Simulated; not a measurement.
# Geometry relaxation, with input and output: AlFeSi53 (part 1 of 5)

AlFeSi53 (defect cell, 55 atoms in the cell), computed with DFT PBE, scalar-relativistic, plane waves, PAW, spin-polarised.

The structure derives from an entry of the Crystallography Open Database.

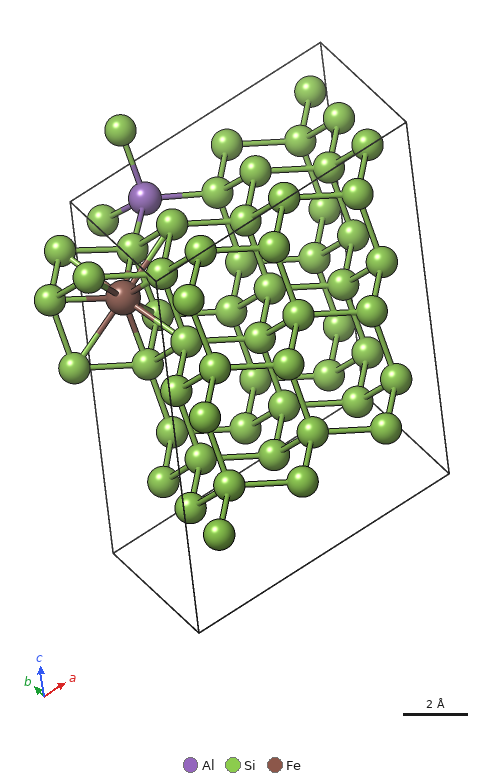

Fig. 1: The input geometry (ball-and-stick view of the cell of the calculation, seen slightly off an axis; bonded neighbours outside the cell are drawn too). An atom can appear more than once, as a periodic image.

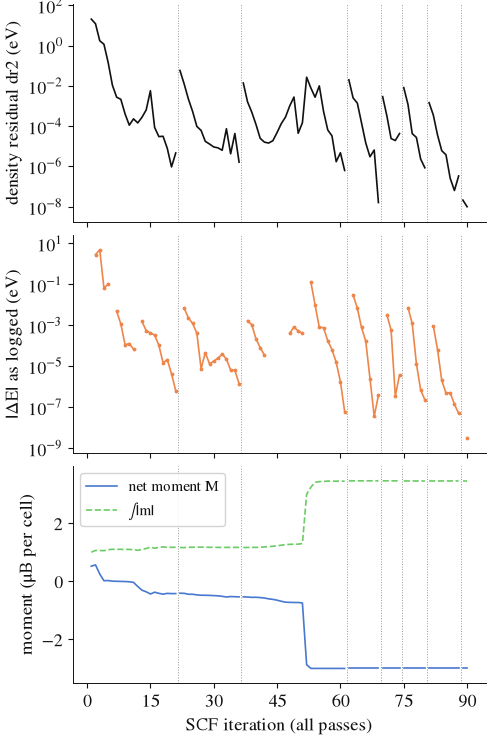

Fig. 2: Convergence of the self-consistent field: density residual dr2, size of the energy change and magnetic moment against the SCF iteration. The dotted lines part the SCF passes of the relaxation: geometry steps, rejected trials and re-solves on a re-selected basis. The 8 passes take 2 to 25 iterations each, 90 in all. The net moment goes from 0.5 to −3.0 μB per cell.

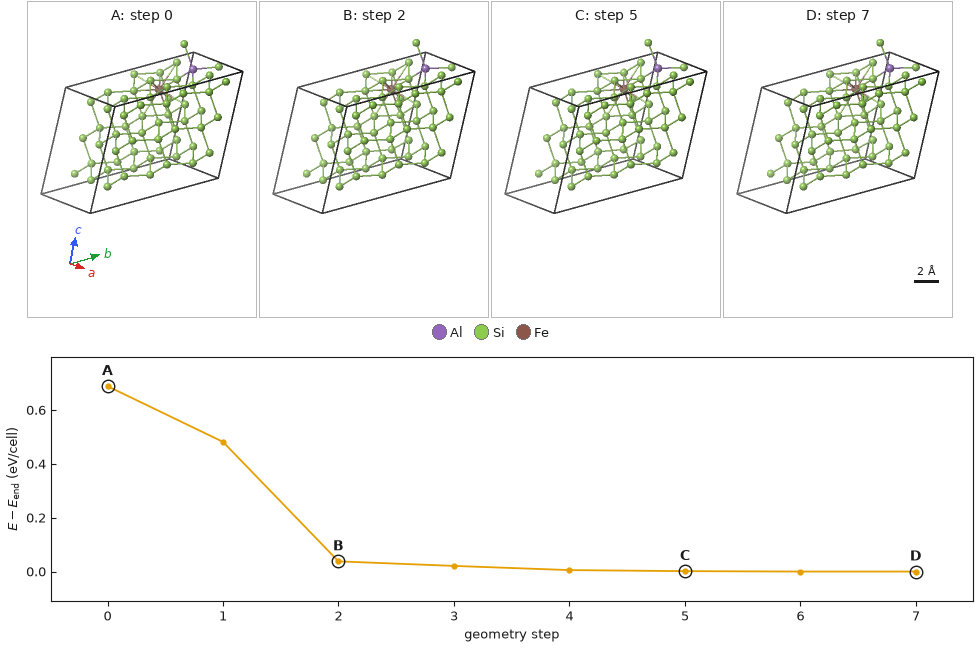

Fig. 3: Frames of the relaxation (ball-and-stick view of the cell of the calculation, with bonded neighbours outside it, seen slightly off an axis) above the curves, on which the letters mark them (the first geometry is step 0 here and step 1 in the log).

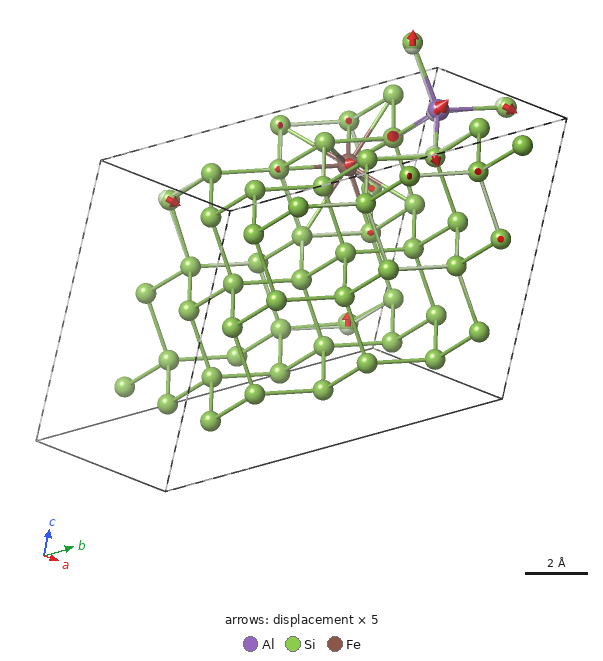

Fig. 4: Start (faint) and end (solid) with the displacements as red arrows, magnified 5 times (ball-and-stick view of the cell of the calculation, with bonded neighbours outside it, seen slightly off an axis). The energy falls by 0.689 eV per cell of the calculation in 7 geometry steps. Largest force component: 1 eV/Å at the start, 0.019 eV/Å at the end. The largest move is that of Al1, 0.14 Å. Largest moves by element: Al 0.14 Å, Si 0.11 Å, Fe 0.09 Å. The cell stays as it was. Among the contacts that change: Si20–Fe55 2.700 → 2.777 Å, Si5–Fe55 2.700 → 2.773 Å, Si2–Fe55 2.771 → 2.700 Å, Al1–Si39 2.339 → 2.407 Å. Among the angles that change: Al1–Si39–Si10 109.9° → 104.4°, Si30–Al1–Si39 111.8° → 106.6°, Al1–Si28–Si6 109.2° → 104.3°. (Atoms are counted from 1 in the order of the input.)

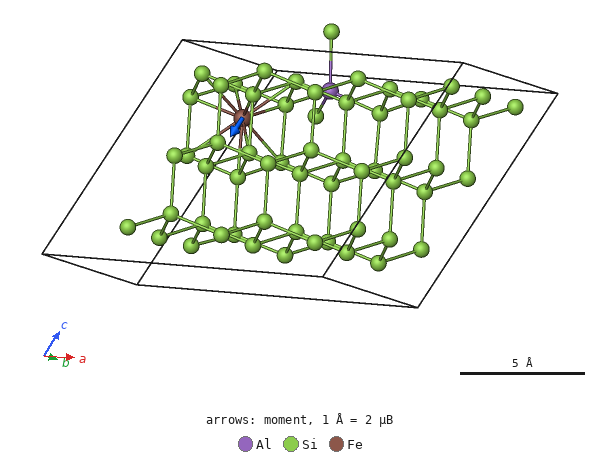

Fig. 5: Magnetic moments of the sites as blue arrows (ball-and-stick view of the cell of the calculation, seen at an oblique angle; bonded neighbours outside the cell are drawn too); small moments hardly show. The run is collinear, so the axis drawn is arbitrary. Site moments: Fe55 (−2.08 μB). They are counted near the atoms and needn't add up to the moment of the cell. Atoms are counted from 1 in the order of the input.

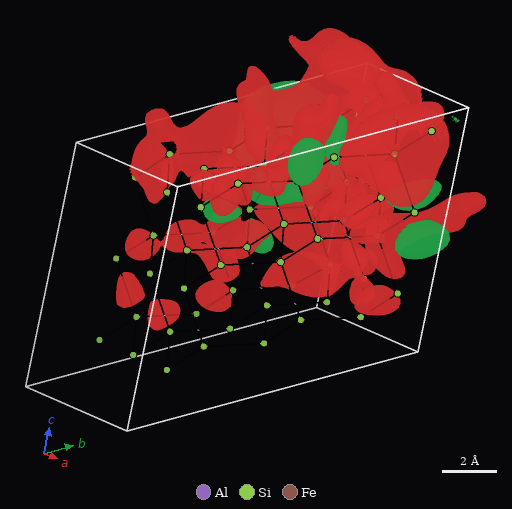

Fig. 6: Isosurfaces of the spin density (up minus down) at +0.0015 (green) and −0.0015 e/Å³ (red), seen slightly off an axis. Sticks mark near contacts. The outline is the calculation cell. The spin density sits on Fe: −2.1 μB in one cell of 55 atoms: a single local moment. The cell of the calculation (55 atoms) carries 3.0 μB net. Core electrons are frozen (PAW), so the fields are smoothed inside the atomic spheres.

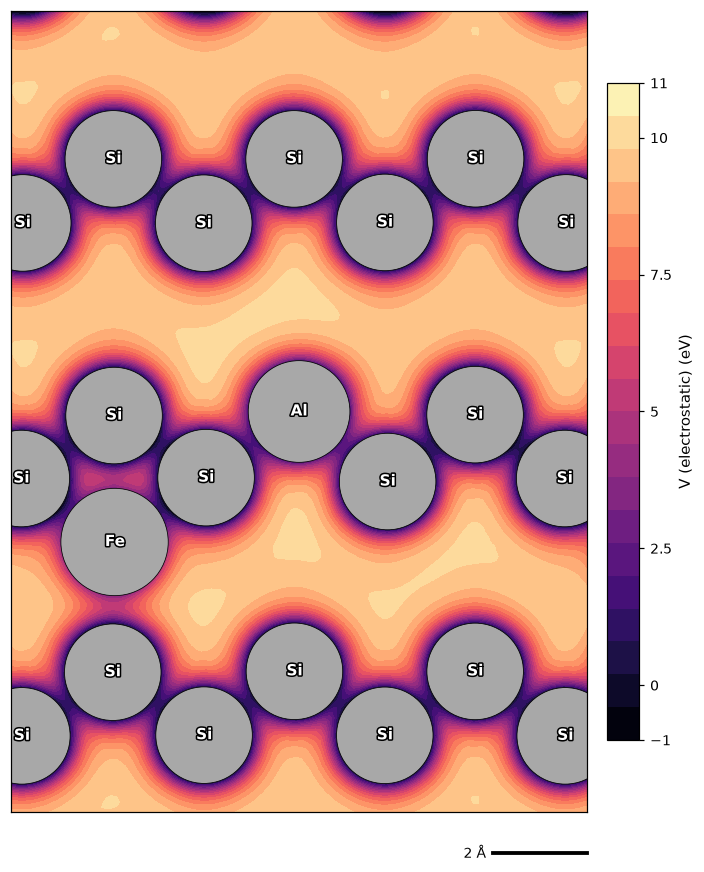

Fig. 7: Electrostatic potential (local pseudopotential plus Hartree) felt by an electron on the (101̄) plane of the calculation cell. Grey discs, where drawn, cover atomic cores. Atoms in the plane: Al, Si and Fe. Outside the cores the potential energy rises away from the atoms and is highest about 2.4 Å from the nearest atoms; outside the discs it spans about 11 eV, and its zero is arbitrary.

The input that produced these results follows, with the program's output.

**Input file**
```yaml
crystal:
  lattice:
    - [-8.2045149753, 8.2045149753, 0.0]
    - [0.0, 8.2045149753, -8.2045149753]
    - [-8.2045149753, 0.0, -8.2045149753]
  atoms:
    - { symbol: Al, position: [0.2543997595, 0.9144028012, 0.9133419275], spin: 0.2 }
    - { symbol: Si, position: [0.25, 0.5833333333, 0.9166666667] }
    - { symbol: Si, position: [0.25, 0.9166666667, 0.5833333333] }
    - { symbol: Si, position: [0.25, 0.25, 0.9166666667] }
    - { symbol: Si, position: [0.25, 0.5833333333, 0.5833333333] }
    - { symbol: Si, position: [0.25, 0.9166666667, 0.25] }
    - { symbol: Si, position: [0.25, 0.25, 0.5833333333] }
    - { symbol: Si, position: [0.25, 0.5833333333, 0.25] }
    - { symbol: Si, position: [0.25, 0.25, 0.25] }
    - { symbol: Si, position: [0.5833333333, 0.9166666667, 0.9166666667] }
    - { symbol: Si, position: [0.5833333333, 0.5833333333, 0.9166666667] }
    - { symbol: Si, position: [0.5833333333, 0.9166666667, 0.5833333333] }
    - { symbol: Si, position: [0.5833333333, 0.25, 0.9166666667] }
    - { symbol: Si, position: [0.5833333333, 0.5833333333, 0.5833333333] }
    - { symbol: Si, position: [0.5833333333, 0.9166666667, 0.25] }
    - { symbol: Si, position: [0.5833333333, 0.25, 0.5833333333] }
    - { symbol: Si, position: [0.5833333333, 0.5833333333, 0.25] }
    - { symbol: Si, position: [0.5833333333, 0.25, 0.25] }
    - { symbol: Si, position: [0.9166666667, 0.9166666667, 0.9166666667] }
    - { symbol: Si, position: [0.9166666667, 0.5833333333, 0.9166666667] }
    - { symbol: Si, position: [0.9166666667, 0.9166666667, 0.5833333333] }
    - { symbol: Si, position: [0.9166666667, 0.25, 0.9166666667] }
    - { symbol: Si, position: [0.9166666667, 0.5833333333, 0.5833333333] }
    - { symbol: Si, position: [0.9166666667, 0.9166666667, 0.25] }
    - { symbol: Si, position: [0.9166666667, 0.25, 0.5833333333] }
    - { symbol: Si, position: [0.9166666667, 0.5833333333, 0.25] }
    - { symbol: Si, position: [0.9166666667, 0.25, 0.25] }
    - { symbol: Si, position: [0.1701982088, 0.8288135863, 0.164833381], spin: 0.2 }
    - { symbol: Si, position: [0.1666666667, 0.5, 0.1666666667] }
    - { symbol: Si, position: [0.164029318, 0.8391416863, 0.8281658289], spin: 0.2 }
    - { symbol: Si, position: [0.1666666667, 0.1666666667, 0.1666666667] }
    - { symbol: Si, position: [0.1666666667, 0.5, 0.8333333333] }
    - { symbol: Si, position: [0.1666666667, 0.8333333333, 0.5] }
    - { symbol: Si, position: [0.1590985151, 0.1665129435, 0.8371379425], spin: 0.2 }
    - { symbol: Si, position: [0.1666666667, 0.5, 0.5] }
    - { symbol: Si, position: [0.1666666667, 0.1666666667, 0.5] }
    - { symbol: Si, position: [0.5, 0.8333333333, 0.1666666667] }
    - { symbol: Si, position: [0.5, 0.5, 0.1666666667] }
    - { symbol: Si, position: [0.5011418456, 0.8283199682, 0.8376661659], spin: 0.2 }
    - { symbol: Si, position: [0.5, 0.1666666667, 0.1666666667] }
    - { symbol: Si, position: [0.5, 0.5, 0.8333333333] }
    - { symbol: Si, position: [0.5, 0.8333333333, 0.5] }
    - { symbol: Si, position: [0.5, 0.1666666667, 0.8333333333] }
    - { symbol: Si, position: [0.5, 0.5, 0.5] }
    - { symbol: Si, position: [0.5, 0.1666666667, 0.5] }
    - { symbol: Si, position: [0.8333333333, 0.8333333333, 0.1666666667] }
    - { symbol: Si, position: [0.8333333333, 0.5, 0.1666666667] }
    - { symbol: Si, position: [0.8333333333, 0.8333333333, 0.8333333333] }
    - { symbol: Si, position: [0.8333333333, 0.1666666667, 0.1666666667] }
    - { symbol: Si, position: [0.8333333333, 0.5, 0.8333333333] }
    - { symbol: Si, position: [0.8333333333, 0.8333333333, 0.5] }
    - { symbol: Si, position: [0.8333333333, 0.1666666667, 0.8333333333] }
    - { symbol: Si, position: [0.8333333333, 0.5, 0.5] }
    - { symbol: Si, position: [0.8333333333, 0.1666666667, 0.5] }
    - { symbol: Fe, position: [0.0811673313, 0.747833998, 0.747833998] }
  host:
    lattice:
      - [0.0, 2.7348383251, 2.7348383251]
      - [2.7348383251, 0.0, 2.7348383251]
      - [2.7348383251, 2.7348383251, 0.0]
    atoms:
      - { symbol: Si, position: [0.75, 0.75, 0.75] }
      - { symbol: Si, position: [0.5, 0.5, 0.5] }
basis:
  ecutwfc: 420
  xc_grid: 2
kpoints:
  mp_grid: { grid: [2, 2, 2], shift: [0.0, 0.0, 0.0] }
hamiltonian:
  xc: pbe
scf:
  occupations: { method: gaussian, width: 0.01 }
output:
  forces: true
  stress: false
  eigenvalues: true
  populations: true
  charged_corrections:
    defect_position: [0.25, 0.91666667, 0.91666667]
    epsilon: [[12.9813, 0.0, 0.0], [0.0, 12.9813, 0.0], [0.0, 0.0, 12.9813]]
  write_density: true
  write_potential: true
  elf: true
  volumetric_format: npy
magnetization:
  spin_polarized: true
relax:
  adjacent_minimum: "off"
  f_tol: 0.025
  max_steps: 60
```

Launch command:
```bash
dft run input.yaml --threads 4 --pin off --max-ram 10240MiB --backend cpu --events-out ev --progress --plain --runs-dir out
```

**Log**
```
Engine: dft, aarch64-unknown-linux-gnu
Pseudopotentials: kind: paw
Pseudopotential: Al, paw, valence charge 3, recommended cutoff 420 eV (normal), Al.paw
Pseudopotential: Si, paw, valence charge 4, recommended cutoff 420 eV (normal), Si.paw
Pseudopotential: Fe, paw, valence charge 16, recommended cutoff 420 eV (normal), Fe.paw
Functional definition: PBE
  parameter kappa = 0.804
  parameter beta = 0.06672455060314922
  exchange = pbe_x(kappa = kappa, mu = beta*pi^2/3)
  correlation = pbe_c(beta = beta)
Crystal: 55 atoms, lattice volume = 1104.559 Å³
Basis set: ecut = 420 eV, 21595 PW (Γ), exchange–correlation on 160×160×160 points (8 copies of the dense FFT grid, shifted against one another)
Bands: 171, of which v1, the nominal top of the filled ones, is band 116 counted from 1 (115 counted from 0)
Symmetry: 1 space group operations
Space group: P1 (ITA 1), of the structure as read, at distance tolerance 1.0e-4 Å
Magnetic group: BNS 1.1 (UNI 1), of the structure as read, at distance tolerance 1.0e-4 Å
k-points: 8
Non-local potential: Al, projectors of the file, l = 0: 2, l = 1: 2, l = 2: 1
Non-local potential: Si, projectors of the file, l = 0: 2, l = 1: 2, l = 2: 2
Non-local potential: Fe, projectors of the file, l = 0: 3, l = 1: 2, l = 2: 3, l = 3: 1
PAW form: soft (Blöchl's): semilocal exchange-correlation on the pseudo side does not see the compensation charge
PAW one-centre angular grid: Al, 110 points (default); XC on 64 Gauss nodes
PAW one-centre angular grid: Si, 110 points (default); XC on 64 Gauss nodes
PAW one-centre angular grid: Fe, 590 points (default); XC on 64 Gauss nodes
Initial density: superposition of atomic densities (chi_scale 0.1, normalization cell)
Starting moments: Σ|m| = 1 μB on 5 of 55 sites
Initial wavefunctions: pseudopotential atomic-orbital guess
Functional: x = pbe(κ = 0.804, μ = 0.2195149727645171), c = pbe(β = 0.06672455060314922)
```

The PBE relaxation behind this (55 atoms in its input) needed 19 min of wall time on 4 threads of Arm Neoverse V1, with a peak memory of 5.7 GiB. The machine was shared, and the program was a development build.
